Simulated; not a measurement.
# LuOs3B2: single-point calculation

LuOs3B2 (P6/mmm, 6 atoms in the cell), computed with DFT PBEsol, scalar-relativistic, plane waves, PAW, no spin polarisation.

The structure derives from an entry of the Crystallography Open Database. Figures and captions count atoms from 1; the log counts them from 0 in places.

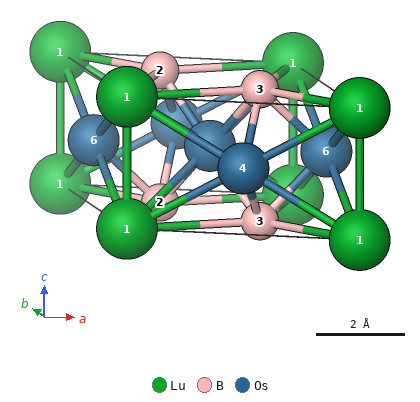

**Figure 1.** The structure as given in the input (ball-and-stick view of the cell of the calculation, seen slightly off an axis; atoms are numbered from 1 in the order of the input). An atom can appear more than once, as a periodic image.

**Input file**
```yaml
crystal:
  lattice:
    - [5.47312279, 0.0, 0.0]
    - [-2.73656139, 4.73986337, 0.0]
    - [0.0, 0.0, 3.07417898]
  atoms:
    - { symbol: Lu, position: [0.0, 0.0, 0.0] }
    - { symbol: B, position: [0.3333333333, 0.6666666667, 0.0] }
    - { symbol: B, position: [0.6666666667, 0.3333333333, 0.0] }
    - { symbol: Os, position: [0.5, 0.0, 0.5] }
    - { symbol: Os, position: [0.5, 0.5, 0.5] }
    - { symbol: Os, position: [0.0, 0.5, 0.5] }
basis:
  ecutwfc: 420
kpoints:
  mp_grid: { grid: [6, 6, 6] }
hamiltonian:
  xc: pbesol
scf:
  occupations: { method: gaussian, width: 0.1 }
output:
  forces: true
  stress: true
  eigenvalues: true
```

Run on 8 threads of Intel Xeon (Granite Rapids), 32 GiB of memory available, shared host.

Launched with:
```bash
dft run input.yaml --threads 8 --pin off --max-ram 14336MiB --backend cpu --events-out ev --progress --plain --runs-dir out
```

**Log**
```
Engine: dft, x86_64-unknown-linux-gnu
Pseudopotentials: kind: paw
Pseudopotential: Lu, paw, valence charge 25, recommended cutoff 420 eV (normal), Lu.paw
Pseudopotential: B, paw, valence charge 3, recommended cutoff 420 eV (normal), B.paw
Pseudopotential: Os, paw, valence charge 16, recommended cutoff 420 eV (normal), Os.paw
Functional definition: PBEsol
  exchange = pbesol_x
  correlation = pbesol_c
Crystal: 6 atoms, lattice volume = 79.750 Å³
Basis set: ecut = 420 eV, 1541 PW (Γ), exchange–correlation on 80×80×48 points (8 copies of the dense FFT grid, shifted against one another)
Bands: 48, of which v1, the nominal top of the filled ones, is band 40 counted from 1 (39 counted from 0)
Symmetry: 24 space group operations
Space group: P6/mmm (ITA 191), of the structure as read, at distance tolerance 4.3e-5 Å
k-points: 28 of 216
Non-local potential: Lu, projectors of the file, l = 0: 3, l = 1: 2, l = 2: 2, l = 3: 3
Non-local potential: B, projectors of the file, l = 0: 2, l = 1: 2, l = 2: 1
Non-local potential: Os, projectors of the file, l = 0: 3, l = 1: 2, l = 2: 2, l = 3: 1
PAW form: soft (Blöchl's): semilocal exchange-correlation on the pseudo side does not see the compensation charge
PAW frozen core: Lu, regenerated for the run's functional, and the local potential with it (the file was generated under x = pbe(κ = 0.804, μ = 0.2195149727645171), c = pbe(β = 0.06672455060314922))
PAW frozen core: B, regenerated for the run's functional, and the local potential with it (the file was generated under x = pbe(κ = 0.804, μ = 0.2195149727645171), c = pbe(β = 0.06672455060314922))
PAW frozen core: Os, regenerated for the run's functional, and the local potential with it (the file was generated under x = pbe(κ = 0.804, μ = 0.2195149727645171), c = pbe(β = 0.06672455060314922))
PAW one-centre angular grid: Lu, 590 points (default); XC on 64 Gauss nodes
PAW one-centre angular grid: B, 110 points (default); XC on 64 Gauss nodes
PAW one-centre angular grid: Os, 590 points (default); XC on 64 Gauss nodes
Initial density: superposition of atomic densities (neutral atoms: chi_scale 0, normalization atom), corrected by the library's trained network
Initial wavefunctions: pseudopotential atomic-orbital guess
Functional: x = pbesol(κ = 0.804, μ = 0.12345679012345678), c = pbesol(β = 0.046)
SCF iter   1: F=—  HF=-48671.884046 eV  |F-HF|=—  |Δ(HF+E_count)|=         —  Δρ=5.55e-3  dr2=5.67e-2  ethr=1.77e-3  ⟨swp⟩=6.1  Hψ=5640  notcnv=0  defer=1
preconditioner: auto → Kerker (q_TF=auto, 2.724 Å⁻¹)  [metal: Δε(μ)=0.033 eV  Ē_g=9.659 eV  σ=0.100 eV  W_gap=0.18  n_scr=32 (ndim 8)  ℏωp=30.3 eV  f_vac=0.000  D(μ)=3.15/eV (n_scr^D=32)]
SCF iter   2: F=—  HF=-48671.872619 eV  |F-HF|=—  |Δ(HF+E_count)|=   1.14e-2  Δρ=3.32e-3  dr2=2.51e-2  ethr=7.18e-5  ⟨swp⟩=2.0  Hψ=2527  notcnv=0  defer=5
SCF iter   3: F=—  HF=-48671.869369 eV  |F-HF|=—  |Δ(HF+E_count)|=   3.25e-3  Δρ=1.52e-3  dr2=1.22e-3  ethr=3.18e-5  ⟨swp⟩=2.0  Hψ=1917  notcnv=0  defer=5
SCF iter   4: F=—  HF=-48671.867729 eV  |F-HF|=—  |Δ(HF+E_count)|=   1.64e-3  Δρ=7.40e-4  dr2=5.77e-4  ethr=1.54e-6  ⟨swp⟩=3.0  Hψ=3019  notcnv=0  defer=16
SCF iter   5: F=—  HF=-48671.867579 eV  |F-HF|=—  |Δ(HF+E_count)|=   1.49e-4  Δρ=3.46e-4  dr2=1.25e-4  ethr=7.31e-7  ⟨swp⟩=2.0  Hψ=2195  notcnv=0  defer=16
SCF iter   6: F=—  HF=-48671.867553 eV  |F-HF|=—  |Δ(HF+E_count)|=   2.62e-5  Δρ=7.39e-5  dr2=5.23e-6  ethr=1.58e-7  ⟨swp⟩=2.0  Hψ=2342  notcnv=0  defer=16
SCF iter   7: F=—  HF=-48671.867543 eV  |F-HF|=—  |Δ(HF+E_count)|=   1.01e-5  Δρ=1.75e-5  dr2=1.67e-7  ethr=6.62e-9  ⟨swp⟩=2.3  Hψ=2410  notcnv=0  defer=16
SCF iter   8: F=-48671.867543 eV  HF=-48671.867543 eV  |F-HF|=9.20e-9  |Δ(HF+E_count)|=   5.79e-8  Δρ=5.01e-6  dr2=1.05e-8  ethr=1.27e-10  ⟨swp⟩=12.5  Hψ=8281  notcnv=0
SCF 1 converged in 8 iterations: F = -48671.867543 eV  dr2 = 1.05e-8
  greatest PAW one-centre occupation: 1.000 electrons in one spin orbital (limit 2), on the Os atom at site 5 (counted from 0), in its partial waves of l = 0
```

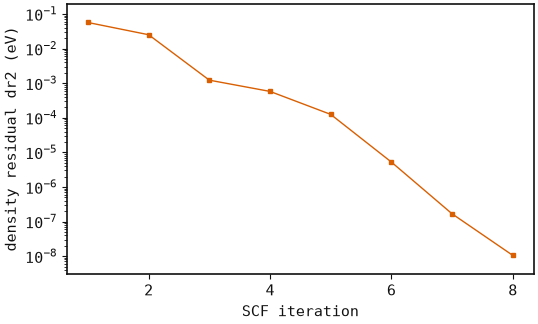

**Figure 2.** Convergence of the self-consistent field: density residual dr2 against the SCF iteration. The residual falls at every step.

```
SCF converged after 8 iterations
Free energy (F): -48671.867543 eV
Harris-Foulkes:  -48671.867543 eV  (|F-HF|=9.20e-9)
Internal energy: -48671.851631 eV  (E = F + TS)
E sigma→0 (E₀):  -48671.859587 eV
Entropy (-TS):   -0.015912 eV (-2.652 meV/atom)
Fermi energy:    20.044105 eV
--- Per-component energies (eV) ---
  E_band       = -206.161230
  E_kinetic    = 2205.515132
  E_local      = -9197.491008  (includes V_loc(G=0)·N_el)
  E_nonlocal   = 608.110770
  E_hartree    = 3828.642601
  E_xc         = -1077.485533
  E_vxc        = -1186.728501  (∫ρ·V_xc dr)
  E_paw        = -34046.378265  (= ΣΔE_a)
  E_vpaw       = -292.852427  (= ΣTr[D̂ρ^β])
  E_aug_tail   = -0.000225  (compensation charges beyond the density's cutoff)
  E_ewald      = -10994.730492
  E_core_change = 1.965389  (= ΣΔE_core)
  E_smearing   = -0.015912  (= −TS)
  E_closure    = -0.000000  (closes the sum)
  Σ components = -48671.867543   (vs F -48671.867543, Δ=0.00e0)
--- Forces (eV/Å), atoms counted from 1 ---
  atom   1  Lu     0.00000000     0.00000000     0.00000000
  atom   2  B     -0.00000000     0.00000000    -0.00000000
  atom   3  B      0.00000000    -0.00000000     0.00000000
  atom   4  Os     0.00000000     0.00000000     0.00000000
  atom   5  Os     0.00000000    -0.00000000     0.00000000
  atom   6  Os     0.00000000     0.00000000     0.00000000
  max |Σ_I F_I| component: 2.10e-29 eV/Å
--- Stress (GPa, compression-positive) ---
       -4.246742      -0.000000      -0.000000
        0.000000      -4.246742      -0.000000
       -0.000000      -0.000000     -12.259410
  P = ⅓ Tr σ = -6.9176 GPa (-69.176 kbar)
--- Band table (eV; the first three rows and the last of 28) ---
  k-point 0: bands = ["-65.8602", "-65.8153", "-65.8153", "-35.4229", "-25.9533", "-25.4184", "-25.4184", "-25.3140", "-25.2276", "-25.2276", "-25.0027", "-25.0027", "-24.8478", "-6.1077", "-6.1077", "-5.8585", "8.1368", "12.9412", "12.9412", "13.7429", "13.9591", "14.1270", "14.8634", "15.7266", "15.7266", "15.8115", "15.8320", "15.8320", "15.8421", "15.8813", "15.9865", "15.9865", "18.1138", "18.1138", "18.7109", "18.7109", "19.3211", "19.3211", "20.3850", "20.3850", "20.7523", "21.0874", "21.5287", "22.9543", "24.0816", "24.0816", "25.3623", "25.3623"]
  k-point 1: bands = ["-65.8587", "-65.8138", "-65.8138", "-35.4115", "-25.9482", "-25.4135", "-25.4135", "-25.3579", "-25.2686", "-25.2686", "-24.9991", "-24.9991", "-24.8448", "-6.0873", "-6.0873", "-6.0659", "8.6391", "12.1697", "13.5596", "13.5596", "14.0230", "15.1398", "15.7224", "15.7352", "15.7352", "15.7731", "15.8013", "15.8013", "15.8363", "15.9725", "16.3077", "16.3077", "16.4030", "16.4030", "19.4923", "19.4923", "19.6030", "19.6030", "20.3487", "20.3549", "20.3549", "20.7421", "22.5076", "22.9733", "23.7877", "23.7877", "24.9922", "24.9922"]
  k-point 2: bands = ["-65.8557", "-65.8109", "-65.8109", "-35.3886", "-25.9378", "-25.4446", "-25.4037", "-25.4037", "-25.3499", "-25.3499", "-24.9920", "-24.9920", "-24.8387", "-6.4600", "-6.0461", "-6.0461", "9.9063", "10.9580", "13.5958", "14.9138", "14.9138", "14.9840", "14.9840", "15.6374", "15.8171", "15.8171", "15.8230", "15.8450", "15.8450", "15.8618", "15.9320", "17.1641", "17.1641", "17.2558", "18.8858", "18.8858", "19.6637", "19.8777", "19.8777", "20.1564", "20.1564", "20.5580", "22.7467", "22.7467", "23.0117", "24.1100", "26.0907", "26.1994"]
  k-point 27: bands = ["-65.8319", "-65.8319", "-65.8095", "-35.3770", "-25.6344", "-25.6344", "-25.4396", "-25.4396", "-25.3901", "-25.3032", "-25.0890", "-24.9513", "-24.9513", "-6.6364", "-6.0192", "-6.0192", "11.5399", "11.5399", "13.3048", "13.3048", "14.4936", "15.6960", "15.7146", "15.7342", "15.7342", "15.7744", "15.7744", "15.8371", "16.0807", "16.0807", "16.1525", "16.4360", "16.4360", "16.7573", "18.7917", "19.2475", "19.2475", "19.2853", "19.2853", "20.9185", "21.0155", "21.1132", "21.1132", "22.2312", "24.9820", "24.9820", "25.4135", "25.4135"]
```

**Summary**

- outcome: converged
- space group (tolerance 0.01 Å): P6/mmm (191)
- electrons treated: 79
- free energy: −48671.8675 eV
- Fermi energy: 20.044 eV
- gap on the k-point mesh: none (metallic)
- pressure: −6.92 GPa
- largest force (length of the vector): under 0.001 eV/Å
- wall time: 0.81 s (CPU time 4.2 s)
- peak memory: 0.59 GiB

Spin–orbit coupling is left out, which matters for Os.
